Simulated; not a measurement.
Cu$_{12}$N: single-point calculation (part 2 of 2)

Continued. System: Cu$_{12}$N (slab, 13 atoms in the cell). Method: DFT, PBE, plane waves, PAW, PAW set soft_1, no spin polarisation; cutoff 420 eV, 2×2×1 k-mesh, Gaussian smearing of 0.1 eV. The structure derives from an entry of the Crystallography Open Database. The settings are looser than a standard set-up, so the numbers are not reference values.

Geometry of the input (Å; fractional positions):
```
5.1320  0.0000  0.0000
0.0000  5.1320  0.0000
0.0000  0.0000  19.0279
Cu 0.2500  0.2500  0.2102
Cu 0.2500  0.7500  0.2102
Cu 0.7500  0.2500  0.2102
Cu 0.7500  0.7500  0.2102
Cu 0.0000  0.0000  0.3029
Cu 0.0000  0.5000  0.3029
Cu 0.5000  0.0000  0.3029
Cu 0.5000  0.5000  0.3029
Cu 0.2500  0.2500  0.3956
Cu 0.2500  0.7500  0.3956
Cu 0.7500  0.2500  0.3956
Cu 0.7500  0.7500  0.3956
N  0.2500  0.4167  0.4714
```

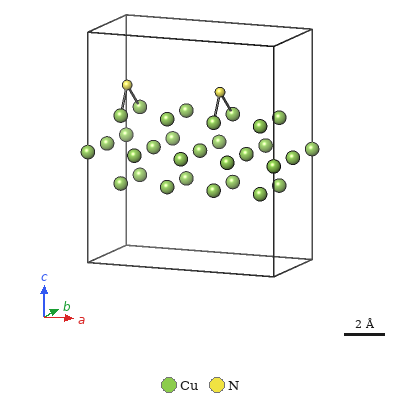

**Figure 1.** The structure (ball-and-stick view of the 2 × 1 repeat of the cell, with the vacuum cut short, seen slightly off an axis). An atom can appear more than once, as a periodic image.

Output, continued
```
--- Forces (eV/Å), atoms counted from 1 ---
  atom   1  Cu    -0.00000000     0.01429270    -0.06193698
  atom   2  Cu    -0.00000000    -0.01429880    -0.04434861
  atom   3  Cu    -0.00000000    -0.01739678    -0.08768838
  atom   4  Cu    -0.00000000     0.01310487    -0.05817042
  atom   5  Cu    -0.01382654    -0.06152415    -0.04752979
  atom   6  Cu    -0.06394424     0.03472438    -0.22556581
  atom   7  Cu     0.01382654    -0.06152415    -0.04752979
  atom   8  Cu     0.06394424     0.03472438    -0.22556581
  atom   9  Cu    -0.00000000    -1.27188388    -0.81934637
  atom  10  Cu     0.00000000    -0.70200699     1.19077431
  atom  11  Cu     0.00000000    -0.02692830     0.42272942
  atom  12  Cu     0.00000000     0.06316261     0.12191597
  atom  13  N     -0.00000000     1.99554509    -0.11750231
  max |Σ_I F_I| component: 2.35e-4 eV/Å
--- Band table (eV) ---
  k-point 0: bands = ["-112.4833", "-111.6652", "-111.6607", "-111.6366", "-111.6321", "-111.3737", "-111.2673", "-111.2198", "-111.2134", "-111.2009", "-111.1978", "-111.1879", "-70.1830", "-69.6920", "-69.6186", "-69.0871", "-69.0703", "-69.0648", "-69.0586", "-69.0333", "-69.0110", "-69.0065", "-69.0038", "-69.0037", "-68.9963", "-68.9789", "-68.9718", "-68.7835", "-68.7819", "-68.7133", "-68.6836", "-68.6623", "-68.6442", "-68.6395", "-68.6333", "-68.6238", "-68.6150", "-68.6064", "-68.5901", "-68.5866", "-68.5855", "-68.5758", "-68.5713", "-68.5586", "-68.5525", "-68.5316", "-68.5306", "-68.5146", "-12.2853", "-7.4417", "-4.8560", "-4.0571", "-4.0448", "-3.9567", "-3.7469", "-3.6588", "-3.5981", "-3.5816", "-3.3818", "-3.2451", "-3.2126", "-3.1431", "-3.0801", "-2.8992", "-2.8814", "-2.7243", "-2.6185", "-2.5059", "-2.1906", "-2.1900", "-2.1015", "-2.0636", "-2.0517", "-1.9747", "-1.9590", "-1.9310", "-1.9090", "-1.8317", "-1.8242", "-1.8186", "-1.8024", "-1.7872", "-1.5776", "-1.5724", "-1.4944", "-1.4147", "-1.2854", "-1.2265", "-1.1966", "-1.1345", "-1.1196", "-1.0805", "-0.9387", "-0.9315", "-0.8727", "-0.8547", "-0.8149", "-0.7820", "-0.7633", "-0.7357", "-0.6752", "-0.6435", "-0.6216", "-0.6045", "-0.5854", "-0.5834", "-0.5279", "-0.5242", "-0.5172", "-0.4303", "-0.1709", "-0.1070", "0.0147", "0.3510", "0.6410", "0.6654", "0.9024", "0.9040", "0.9441", "2.0438", "2.3289", "2.8598", "3.7917", "3.8149", "4.1873", "4.3877", "5.5581", "5.6063", "6.5267", "6.9244", "6.9837", "7.2038", "7.3581", "7.7177", "8.2184", "8.3793", "8.5672", "9.0369", "9.2308", "9.3159"]
  k-point 1: bands = ["-112.4833", "-111.6650", "-111.6605", "-111.6368", "-111.6323", "-111.3738", "-111.2673", "-111.2196", "-111.2132", "-111.2010", "-111.1981", "-111.1881", "-70.1828", "-69.6919", "-69.6180", "-69.0866", "-69.0589", "-69.0521", "-69.0472", "-69.0328", "-69.0291", "-69.0238", "-69.0046", "-69.0035", "-68.9957", "-68.9792", "-68.9725", "-68.7840", "-68.7819", "-68.7058", "-68.6837", "-68.6622", "-68.6439", "-68.6240", "-68.6226", "-68.6196", "-68.6157", "-68.6067", "-68.6064", "-68.5922", "-68.5899", "-68.5865", "-68.5715", "-68.5584", "-68.5525", "-68.5318", "-68.5307", "-68.5147", "-12.2624", "-6.1456", "-6.0871", "-4.0167", "-3.9707", "-3.6017", "-3.5927", "-3.4175", "-3.3542", "-3.2675", "-3.2197", "-3.1842", "-3.1674", "-3.1014", "-3.0832", "-2.8806", "-2.7783", "-2.7271", "-2.6554", "-2.5686", "-2.4903", "-2.3027", "-2.2445", "-2.2056", "-2.1826", "-2.0585", "-1.9322", "-1.8841", "-1.8492", "-1.7985", "-1.7863", "-1.7658", "-1.7633", "-1.6927", "-1.6035", "-1.5343", "-1.5109", "-1.4796", "-1.4675", "-1.4300", "-1.3917", "-1.3087", "-1.2930", "-1.2627", "-1.2193", "-1.1806", "-1.1492", "-1.0455", "-1.0271", "-0.9897", "-0.9606", "-0.9423", "-0.9096", "-0.8940", "-0.7737", "-0.7721", "-0.7645", "-0.6998", "-0.6796", "-0.6522", "-0.6253", "-0.5403", "-0.5106", "-0.5033", "-0.4848", "0.3720", "0.5315", "1.0935", "1.7579", "1.8275", "1.9096", "2.2999", "2.5177", "2.8383", "3.4350", "4.0713", "4.5848", "4.6816", "5.2311", "5.5816", "6.8777", "7.0297", "7.1610", "7.4906", "7.7097", "8.1541", "8.2383", "8.2958", "8.6039", "8.7176", "8.8418", "8.9477"]
  k-point 2: bands = ["-112.4833", "-111.6630", "-111.6630", "-111.6343", "-111.6343", "-111.3737", "-111.2673", "-111.2189", "-111.2143", "-111.2010", "-111.1973", "-111.1884", "-70.1830", "-69.6913", "-69.6186", "-69.0680", "-69.0680", "-69.0595", "-69.0593", "-69.0316", "-69.0314", "-69.0084", "-69.0084", "-69.0003", "-69.0002", "-68.9758", "-68.9751", "-68.7834", "-68.7780", "-68.7132", "-68.6836", "-68.6630", "-68.6387", "-68.6341", "-68.6237", "-68.6150", "-68.6108", "-68.6104", "-68.5987", "-68.5964", "-68.5865", "-68.5851", "-68.5761", "-68.5579", "-68.5531", "-68.5313", "-68.5307", "-68.5148", "-12.2690", "-6.1288", "-6.0673", "-4.0834", "-4.0109", "-3.6525", "-3.5571", "-3.5414", "-3.2803", "-3.2375", "-3.2296", "-3.1971", "-3.1703", "-3.0619", "-2.9307", "-2.9174", "-2.8208", "-2.6876", "-2.5414", "-2.5262", "-2.4855", "-2.3385", "-2.2939", "-2.1716", "-2.1676", "-2.1294", "-1.8991", "-1.8954", "-1.8014", "-1.7969", "-1.7919", "-1.7741", "-1.7708", "-1.6746", "-1.6015", "-1.5433", "-1.4830", "-1.4827", "-1.4788", "-1.4092", "-1.4043", "-1.3920", "-1.2968", "-1.2967", "-1.2273", "-1.2156", "-1.1217", "-1.0355", "-1.0259", "-1.0152", "-0.9890", "-0.9343", "-0.8854", "-0.8477", "-0.7953", "-0.7814", "-0.7649", "-0.7095", "-0.6950", "-0.6423", "-0.6211", "-0.5117", "-0.5075", "-0.5033", "-0.4703", "0.4561", "0.7714", "0.8325", "1.7883", "1.7935", "1.8982", "2.0649", "2.3999", "2.7712", "3.4849", "4.2455", "4.5752", "4.8686", "5.0531", "5.9549", "6.6623", "6.9572", "7.0528", "7.5285", "7.5829", "8.0826", "8.2233", "8.4282", "8.4965", "8.6169", "8.7462", "9.3493"]
  k-point 3: bands = ["-112.4833", "-111.6628", "-111.6628", "-111.6345", "-111.6345", "-111.3737", "-111.2673", "-111.2188", "-111.2140", "-111.2010", "-111.1976", "-111.1886", "-70.1828", "-69.6913", "-69.6180", "-69.0601", "-69.0600", "-69.0492", "-69.0490", "-69.0320", "-69.0317", "-69.0263", "-69.0262", "-68.9999", "-68.9998", "-68.9762", "-68.9757", "-68.7840", "-68.7780", "-68.7057", "-68.6837", "-68.6629", "-68.6235", "-68.6226", "-68.6177", "-68.6176", "-68.6104", "-68.6104", "-68.6063", "-68.5990", "-68.5966", "-68.5925", "-68.5865", "-68.5578", "-68.5531", "-68.5314", "-68.5308", "-68.5149", "-12.2494", "-4.9899", "-4.9343", "-4.9018", "-4.8867", "-3.5731", "-3.4304", "-3.3376", "-3.2039", "-3.1759", "-3.1094", "-3.0862", "-2.8159", "-2.7982", "-2.7847", "-2.7641", "-2.6082", "-2.5685", "-2.5577", "-2.5390", "-2.5238", "-2.5223", "-2.5169", "-2.3827", "-2.2844", "-2.0647", "-2.0527", "-2.0370", "-2.0326", "-2.0125", "-1.9102", "-1.8445", "-1.8084", "-1.4997", "-1.4977", "-1.4760", "-1.4729", "-1.4430", "-1.4364", "-1.4332", "-1.4199", "-1.3933", "-1.3892", "-1.2899", "-1.2291", "-1.2154", "-1.1990", "-1.1660", "-1.1582", "-1.1417", "-1.1130", "-1.1036", "-1.0916", "-1.0915", "-1.0852", "-1.0748", "-1.0692", "-0.8802", "-0.8015", "-0.7897", "-0.7689", "-0.6414", "-0.5995", "-0.5830", "-0.5562", "-0.1926", "0.1427", "0.1694", "0.3267", "1.2026", "1.3962", "2.0140", "3.1989", "3.7180", "4.0888", "4.8271", "6.1044", "6.4327", "6.8478", "7.6631", "8.0427", "8.0452", "8.0742", "8.3462", "8.3901", "8.4301", "8.4945", "8.9821", "9.5084", "9.5133", "9.6239", "9.8793"]
```

Summary

| quantity | value |
| --- | --- |
| outcome | converged |
| electrons treated | 233 |
| free energy | −79877.8778 eV |
| Fermi energy | 0.950 eV |
| gap on the k-point mesh | none (metallic) |
| largest force (length of the vector) | 1.999 eV/Å |
| wall time | 8 s (CPU time 28 s) |
| peak memory | 1.5 GiB |

Notes

Settings noted for this run: accuracy set to low; kpoints.mp_grid.grid set to [2, 2, 1] (from [5, 5, 1]); basis.ecutwfc removed. These settings are looser than, or depart from, a standard set-up, so the numbers are not reference values for this system. The program warns: the density in the vacuum is higher than it should be, so vacuum levels may be off. The input asks for low accuracy. The cell holds an odd number of electrons but the run has no spin polarisation.

Hardware: 4 threads of Intel Xeon Platinum 8259CL (Skylake/Cascade Lake). The host was shared, and the program was a development build.
